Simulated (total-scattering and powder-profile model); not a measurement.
# G(r) of K₄Br₂O with X-rays and with neutrons

K₄Br₂O (space group I4/mmm, No. 139); a = 5.145 Å and c = 16.527 Å. Both functions were computed from this structure, cut at Q = 27 Å⁻¹.

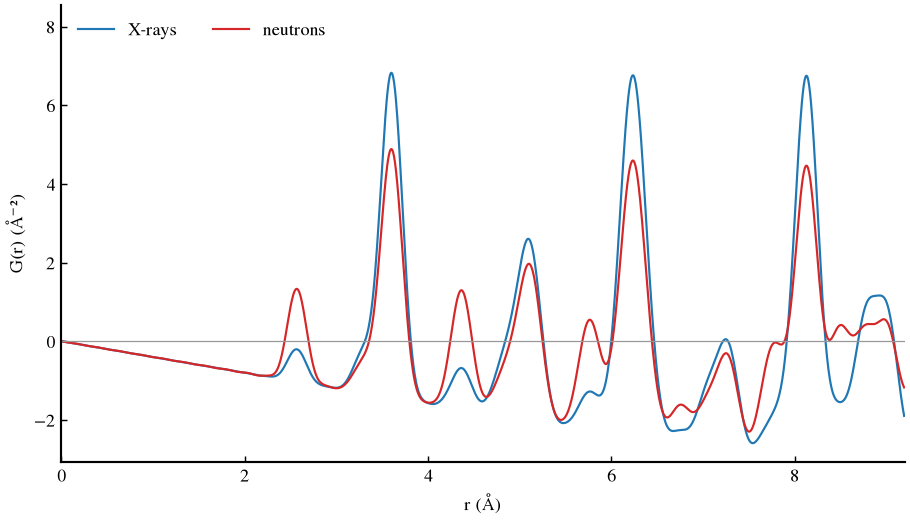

Every pair of atoms contributes at the same distance to both curves, but not with the same weight, since it counts by the product of what both atoms scatter. O–O pairs, nearest at 5.14 Å, have a weight of 0.13 with X-rays and 1.42 with neutrons (1 would be a pair of average scatterers). X-rays weigh atoms by their electrons (Br 35, K 19 and O 8), neutrons by nuclear scattering lengths (Br 6.8 fm, K 3.7 fm and O 5.8 fm).
